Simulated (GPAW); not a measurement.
# Bands by layer and vacuum level of bilayer T-CdCl2

Aim: the bands that angle-resolved photoemission would see on bilayer T-CdCl2, and the vacuum level. Spin–orbit coupling is left out of the bands unless a step names it.

Calculated with GPAW 26.7.0; DFT, PBEsol, PAW datasets of GPAW, plane waves, scalar-relativistic.

The database entry behind the starting cell has ideal inner coordinates that were not refined, so it need not match the best structure at ambient conditions.

### Step 1. Starting point

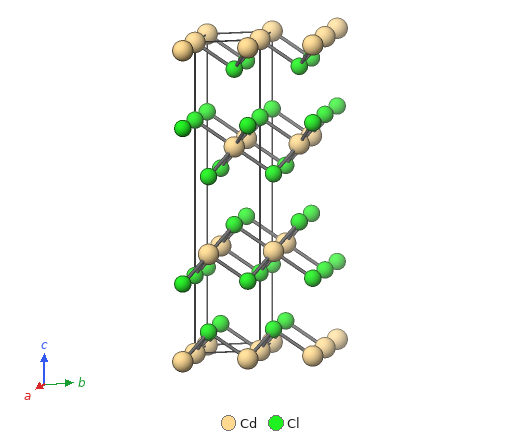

The starting structure, seen slightly off an axis (cadmium orange, chlorine green). 2×2×1 cells are drawn. This picture shows the conventional cell, with its axes. Bonds to atoms that aren't drawn are left out. Some periodic images of atoms are drawn too.

As a file:

```cif
data_structure
_symmetry_space_group_name_H-M 'R-3m:H'
_symmetry_Int_Tables_number 166
_cell_length_a 3.8500
_cell_length_b 3.8500
_cell_length_c 17.4600
_cell_angle_alpha 90.000
_cell_angle_beta 90.000
_cell_angle_gamma 120.000
_cell_volume 224.13
loop_
_atom_site_label
_atom_site_type_symbol
_atom_site_symmetry_multiplicity
_atom_site_Wyckoff_symbol
_atom_site_fract_x
_atom_site_fract_y
_atom_site_fract_z
_atom_site_occupancy
Cd1 Cd 3 a 0.00000 0.00000 0.00000 1
Cl1 Cl 6 c 0.00000 0.00000 0.75000 1
```

### Step 2. The crystal that the slab is cut from

The crystal itself, as given and without relaxation, is the reference for what the surface changes.

run.py reads:

```python
import json
import numpy as np
from ase import Atoms
from ase.parallel import paropen
from gpaw import GPAW, PW, FermiDirac, Mixer, MixerDif, setup_paths

setup_paths.insert(0, '.')
atoms = Atoms(['Cd', 'Cl', 'Cl'],
              cell=[[1.925, 1.111399, 5.82], [-1.925, 1.111399, 5.82], [0.0, -2.222799, 5.82]],
              scaled_positions=[[0.0, 0.0, 0.0], [0.75, 0.75, 0.75], [0.25, 0.25, 0.25]],
              pbc=(True, True, True))
params = dict(mode=PW(420),
              xc='PBEsol',
              kpts={'size': (8, 8, 8), 'gamma': True},
              occupations=FermiDirac(0.02),
              nbands=-4,
              maxiter=200,
              txt='gs.txt')
atoms.calc = calc = GPAW(**params)
atoms.get_potential_energy()
ef = calc.get_fermi_level()
nk, ns = len(calc.get_ibz_k_points()), calc.get_number_of_spins()
out = dict(free=atoms.get_potential_energy(force_consistent=True), ef=ef, nel=calc.get_number_of_electrons(), cell=atoms.cell[:], frac=atoms.get_scaled_positions(wrap=False),
           eig=[[calc.get_eigenvalues(k, s) for k in range(nk)] for s in range(ns)], forces=atoms.get_forces(apply_constraint=False))
with paropen('out.json', 'w') as f:
    json.dump(out, f, default=lambda a: a.tolist())
```

Launch:

```
> gpaw-setup -f PBEsol Cd > setup.log
> gpaw-setup -f PBEsol Cl > setup.log
> OMP_NUM_THREADS=1 mpirun -n 4 gpaw python run.py > run.log
```

Log:

```text
__  _  _
 | _ |_)|_||  |
 |__||  | ||/\| - 26.7.0

units:  Angstrom and eV
cores:  4
OpenMP: True

Versions:

Paths:

Git-hashes:

OMP_NUM_THREADS: 1

Environment variables:
  GPAW_CPUPY:          False
  GPAW_DEBUG:          False
  GPAW_MPI_BACKEND:    cgpaw
  GPAW_MPI_OPTIONS:    None
  GPAW_NO_C_EXTENSION: False
  GPAW_NO_GPU_MPI:     False
  GPAW_TRACE:          False
  GPAW_USE_GPUS:       False

Input parameters:
  mode=PW(ecut=420.0),
  kpts=MonkhorstPack(size=(8, 8, 8), gamma=True),
  maxiter=200,
  nbands=-4,
  occupations=Occupations(name='fermi-dirac', width=0.02, fixmagmom=False),
  xc=XC(name='PBEsol')

Diagonalizing LCAO Hamiltonian
Converting LCAO to pw mode

       Cl

       Cl

       Cd

Atoms  # Å, Bohr magnetons
|   | symbol |        x |         y |         z |    initial magnetic moments |
|---|--------|----------|-----------|-----------|-----------------------------|
| 0 |     Cd | 0.000000 |  0.000000 |  0.000000 | ( 0.0000,  0.0000,  0.0000) |
| 1 |     Cl | 0.000000 | -0.000001 | 13.095000 | ( 0.0000,  0.0000,  0.0000) |
| 2 |     Cl | 0.000000 | -0.000000 |  4.365000 | ( 0.0000,  0.0000,  0.0000) |

Unit cell  # Å
| periodic |         x |         y |        z |  lengths |    angles |
|----------|-----------|-----------|----------|----------|-----------|
|      yes |  1.925000 |  1.111399 | 5.820000 | 6.230027 | 35.996440 |
|      yes | -1.925000 |  1.111399 | 5.820000 | 6.230027 | 35.996440 |
|      yes |  0.000000 | -2.222799 | 5.820000 | 6.230027 | 35.996439 |

Number of symmetries: 4
Symmetry operations  # r_c * U_cc + t_c -> r_c
|   | kind |            matrix            |
|---|------|------------------------------|
| 0 |  E   |  1, 0, 0,  0, 1, 0,  0, 0, 1 |
| 1 |  σ   |  0, 1, 0,  1, 0, 0,  0, 0, 1 |
| 2 |  C2  |  0,-1, 0, -1, 0, 0,  0, 0,-1 |
| 3 |  i   | -1, 0, 0,  0,-1, 0,  0, 0,-1 |

BZ-sampling:
  Number of BZ points: 512
  Number of IBZ points: 150

  Monkhorst-Pack size: [8, 8, 8]
  Monkhorst-Pack shift: [0.0625, 0.0625, 0.0625]

K-points  # in reciprocal-cell coordinates
|     |                                coordinates |     weight |
|-----|--------------------------------------------|------------|
|   0 | (  0.00000000,   0.00000000,   0.00000000) | 0.00195312 |
|   1 | (  0.00000000,   0.00000000,   0.12500000) | 0.00390625 |
|   2 | (  0.00000000,   0.00000000,   0.25000000) | 0.00390625 |
|   3 | (  0.00000000,   0.00000000,   0.37500000) | 0.00390625 |
|   4 | (  0.00000000,   0.00000000,   0.50000000) | 0.00195312 |
|   5 | (  0.12500000,  -0.12500000,   0.00000000) | 0.00390625 |
|   6 | (  0.12500000,  -0.12500000,   0.12500000) | 0.00781250 |
|   7 | (  0.12500000,  -0.12500000,   0.25000000) | 0.00781250 |
|   8 | (  0.12500000,  -0.12500000,   0.37500000) | 0.00781250 |
|   9 | (  0.12500000,  -0.12500000,   0.50000000) | 0.00390625 |
| ... |                                            |            |
| 149 | (  0.50000000,   0.50000000,   0.50000000) | 0.00195312 |

Plane wave coefficients: 1481
Cutoff: 420.0 eV

Spin-components: 1 (collinear spins)
Bands:           17
Projectors:      16
Spin-degeneracy: 2
Datatype:        complex128

  Storage: CPU
  Wave functions: 59_772_000 bytes (14_943_000 per core)
  Projectors: 80_868_000 bytes (20_217_000 per core)

Parallelization:
  kpt:    4
  domain: 1
  band:   1

Density:
  Valence electrons: 26.0
  Components: 1
  Grid points: [30 30 30]
  Charge: 0.0  # |e|

Potential:
  Grid points: [30 30 30]

species:
  Cd:
    name:    Cadmium
    Z:       48.0
    valence: 12
    core:    36
    charge:  0.0  # [|e|]
    compensation charges:
      type: gauss
      rc: 0.38  # [Å]
      lmax: 2
    cutoffs:
      filter: 2.12  # [Å]
      core: 2.62  # [Å]
    projectors
    | kind |    occ | energy [eV] | rcut [Å] |
    |------|--------|-------------|----------|
    |   5s |  2.000 |      -5.696 |    1.191 |
    |   5p |  0.000 |      -1.145 |    1.228 |
    |   4d | 10.000 |     -11.735 |    1.164 |
    |    s |        |      21.516 |    1.191 |
    |    p |        |      26.066 |    1.228 |
    |    d |        |      15.476 |    1.164 |

    Using partial waves for Cd as LCAO basis

  Cl:
    name:    Chlorine
    Z:       17.0
    valence: 7
    core:    10
    charge:  0.0  # [|e|]
    compensation charges:
      type: gauss
      rc: 0.25  # [Å]
      lmax: 2
    cutoffs:
      filter: 1.40  # [Å]
      core: 1.49  # [Å]
    projectors
    | kind |    occ | energy [eV] | rcut [Å] |
    |------|--------|-------------|----------|
    |   3s |  2.000 |     -20.615 |    0.794 |
    |   3p |  5.000 |      -8.561 |    0.794 |
    |    s |        |       6.597 |    0.794 |
    |    p |        |      18.651 |    0.794 |
    |    d |        |       0.000 |    0.794 |

    Using partial waves for Cl as LCAO basis

Reference energy: -177174.518728  # eV

eigensolver:
  PPCG
  Converge bands: occupied
  niter=2

density mixing:
  MSR1-Mixer
  Pratt-step length: 0.05
  Maximum mixing coefficient: 0.75
  Old densities: 10
  SVD Regularization: 0.005
  Good broyden scale: 1.0
  Trust region scale: 1.0
  Backstep threshold: 4.0
  History deletion threshold: 6.0
  Fourier metric: weight=20.0, sigma=0.015

occupation numbers:
  Fermi-Dirac:
    width: 0.0200  # eV

poisson solver:
  ecut: 3360.0  # eV

xc functional:
  name: PBEsol with 2 nearest neighbor stencil

Initialization done in: 2.600 s

convergence criteria:
- Maximum [total energy] change in last 3 cyles: 0.0005 eV / valence electron
- Maximum integral of absolute [dens]ity change: 0.0001 electrons / valence electron
- Maximum integral of absolute [eigenst]ate change: 4e-08 eV^2 / valence electron
maximum number of iterations: 200

SCF iterations
|iter     |     time |      energy | eigst |  dens |
|---------|----------|-------------|-------|-------|
|iter:   1|       0s |   -9.032808 | -0.63 |       |
|iter:   2|       2s |   -8.906808 | -1.90 | -1.22 |
|iter:   3|       3s |   -8.455527 | -1.24 | -1.26 |
|iter:   4|       5s |   -8.446444 | -2.94 | -1.81 |
|iter:   5|       7s |   -8.446207c| -4.37 | -2.32 |
|iter:   6|       9s |   -8.446186c| -4.88 | -3.03 |
|iter:   7|      11s |   -8.446186c| -6.36 | -3.55 |
|iter:   8|      13s |   -8.446187c| -7.68c| -4.20c|

Converged in 8 steps
SCF loop duration: 14.450 s (1.806 s/step)
Energy contributions relative to reference atoms: (reference = -177174.518728)

Energy contributions:
  Kinetic:          20.132328
  Coulomb:         -18.492958
  Zero:              0.091947
  External:          0.000000
  Xc:              -10.177504
  Entropy:          -0.000000
  Spinorbit:         0.000000
  ----------------------------
  Free energy:      -8.446187
  Extrapolated:     -8.446187

dipole moment: (0.000000, 0.000003, -56.992872)  # |e|*Ang

Fermi level: 2.878
Eigenvalues  # (at kpt = [0.000, 0.000, 0.000])
| band index |      eig [eV] | occ [0-2] |
|------------|---------------|-----------|
|          0 |       -12.418 |     2.000 |
|        ... |               |           |
|          5 |        -4.732 |     2.000 |
|          6 |        -4.732 |     2.000 |
|          7 |        -1.769 |     2.000 |
|          8 |         0.679 |     2.000 |
|          9 |         0.679 |     2.000 |
|         10 |         1.108 |     2.000 |
|         11 |         1.111 |     2.000 |
|         12 |         1.111 |     2.000 |
|         13 |         4.595 |     0.000 |
|         14 |         7.289 |     0.000 |
|         15 |        10.190 |     0.000 |
|         16 |        10.190 |     0.000 |

Gap: 3.260 eV
Transition (v -> c):
  (s=0, k=120, n=12, [0.50, 0.00, 0.50]) -> (s=0, k=0, n=13, [0.00, 0.00, 0.00])
Direct/indirect transitions are different
Direct gap: 3.485 eV
Transition at: (s=0, k=0, n=12, [0.00, 0.00, 0.00])

Forces  # eV/Ang
|       x |        y |        z |
|---------|----------|----------|
| 0.00000 | -0.00000 | -0.00000 |  # Cd   0
| 0.00000 | -0.00016 | -0.32625 |  # Cl   1
| 0.00000 |  0.00016 |  0.32625 |  # Cl   2

Force computation time: 0.077  # s
```

Elapsed: 19 s, on 4 MPI ranks of AMD EPYC 7R13 (Zen 3), shared host.

Numbers from this step:

| Quantity | Value |
| --- | --- |
| free energy | -8.446 eV |
| Fermi energy | 2.878 eV |
| gap on the k-mesh | 3.260 eV |

At this level the gap is 3.26 eV on the k-mesh of the self-consistent run, which can miss the band edges.

(Continued in part 2 of 3.)

[Logs are printed without paths, hosts, clocks, repeated set-up lines and the standing remarks that a program may print on its own settings, such as how far it seeks lower states.]

[Hosts, paths, dates, database ids (printed as entryN), source tags and the programs' standing remarks are cut or masked in the printed files.]

[Maps of the electrostatic potential energy from the unnamed code leave out the sawtooth potential of an applied field or a dipole correction, so their vacuum need not be flat; work functions include it.]
